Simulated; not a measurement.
# BSiNH+ (quintet): trial inputs and their diagnosis

2 inputs are run for BSiNH+ (quintet) as typed; the log has to tell whether the result can be used and what must change.

Computed with an electronic-structure code, Gaussian basis. Level: the settings change from run to run.

18 further runs of the same task are left out: 8 that didn't finish, 10 set aside as unsound or not needed. Runs told in other sessions of the task aren't counted.

## 1. The system

The geometry is a PBE0/def2-TZVP stationary point (not a proven minimum) of the parent state, kept for this charge and spin.

4 atoms, charge 1, spin multiplicity 5.

Atoms are counted from 1 here; the program's logs count them from 0.

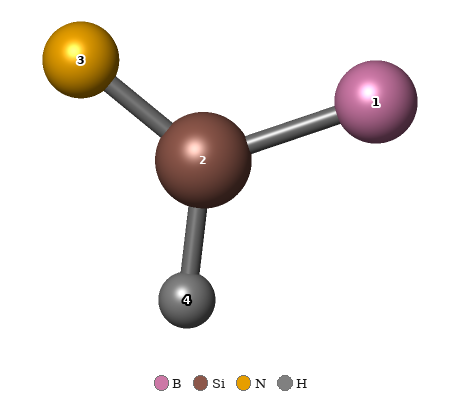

The geometry (boron pink, silicon brown, nitrogen amber, hydrogen grey); atoms are numbered from 1 in the order of the file.

Geometry (Å):

```
B     0.0000   -0.5645    1.7179
Si    0.0000    0.3701    0.0409
N     0.0000   -0.4396   -1.4177
H     0.0000    1.8530    0.1336
```

## 2. Try 1

Input file in.yaml:

```yaml
crystal:
  periodic: [false, false, false]
  atoms:
    - {symbol: B, position_ang: [0.000000, -0.564500, 1.717940]}
    - {symbol: Si, position_ang: [0.000000, 0.370053, 0.040934]}
    - {symbol: N, position_ang: [0.000000, -0.439646, -1.417676]}
    - {symbol: H, position_ang: [0.000000, 1.852957, 0.133591]}
basis:
  gaussian: {orbitals: cc-pVDZ}
total_charge: 1
magnetization: {spin_polarized: false, initial_magnetization: 4}
hamiltonian: {xc: {name: PBE}}
correlation: {method: ccsd_t, frozen_orbitals: {B: 9}}
```

Launch:

```bash
$ dft run in.yaml --threads 1 --pin off --events-out ev --progress --plain --max-ram 2393MiB
```

The program printed:

```text
Functional definition: PBE
  name "PBE"
  cite "Perdew, Burke & Ernzerhof, Phys. Rev. Lett. 77, 3865 (1996) doi:10.1103/PhysRevLett.77.3865"
  parent pbe
  parameter kappa = 0.804
  parameter beta = 0.06672455060314922
  exchange = pbe_x(kappa = kappa, mu = beta*pi^2/3)
  correlation = pbe_c(beta = beta)
Error: "frozen_orbitals" has no count for Si
```

Run time: 0.06 s. Hardware: 1 thread of Arm Neoverse V2, shared host.

What is wrong: The run was refused. The frozen-orbital counts are incomplete or too large. To mend it, leave frozen_orbitals out, or give each element a count that its core has.

## 3. Try 2

Input file in.yaml:

```yaml
crystal:
  periodic: [false, false, false]
  atoms:
    - {symbol: B, position_ang: [0.000000, -0.564500, 1.717940]}
    - {symbol: Si, position_ang: [0.000000, 0.370053, 0.040934]}
    - {symbol: N, position_ang: [0.000000, -0.439646, -1.417676]}
    - {symbol: H, position_ang: [0.000000, 1.852957, 0.133591]}
basis:
  gaussian: {orbitals: 6-31G}
total_charge: 1
magnetization: {spin_polarized: false, initial_magnetization: 4}
correlation: {active_space: {window: {electrons: 2, orbitals: 1}}}
```

Launched as before.

The program printed:

```text
Functional definition: HF
  name "HF"
  cite "Fock, Z. Phys. 61, 126 (1930) doi:10.1007/BF01340294"
  parent pbe
  exchange = exact_x
  correlation = 0
430 factors; integrals over basis functions are off by at most 2.0e-4 eV
mean field evaluation 1: about -10010.0597 eV, gradient 2.5e1 eV
mean field evaluation 2: about -10010.1684 eV, gradient 2.5e1 eV
mean field evaluation 4: about -10014.0872 eV, gradient 8.5e0 eV
mean field evaluation 8: about -10014.9280 eV, gradient 1.0e0 eV
mean field evaluation 16: about -10014.9875 eV, gradient 3.6e-3 eV
mean field evaluation 32: about -10014.2733 eV, gradient 4.7e-1 eV
mean field evaluation 64: about -10014.2104 eV, gradient 7.2e-5 eV
mean field evaluation 96: about -10014.3486 eV, gradient 4.5e0 eV
mean field -10014.98747248 eV, -368.0440012115 hartree, gradient 3.1e-6 eV, S^2 6.000000; 10 other end points of the search recorded, 0 dependent functions left out
reference -10014.98747248 eV, -368.0440012115 hartree; 15, 11 occupied and 18, 22 virtual orbitals, 430 factors
Error: 2 electrons in 1 orbitals form no window around the highest filled level of the reference
```

It took 0.54 s on 1 thread of Arm Neoverse V2, shared host.

Diagnosis: The run stopped with an error. The active window can't be built from these electrons and orbitals. To mend it, choose counts that fit the spin, the electrons and the basis.

## 4. How the runs ended

| try | level | ended | cause | time |
| --- | --- | --- | --- | --- |
| 1 | CCSD(T)/cc-pVDZ | refused | the frozen-orbital counts are incomplete or too large | 0.06 s |
| 2 | CASSCF(2,1)/6-31G | stopped by an error | the active window can't be built from these electrons and orbitals | 0.54 s |

1 refused, 1 stopped by an error.
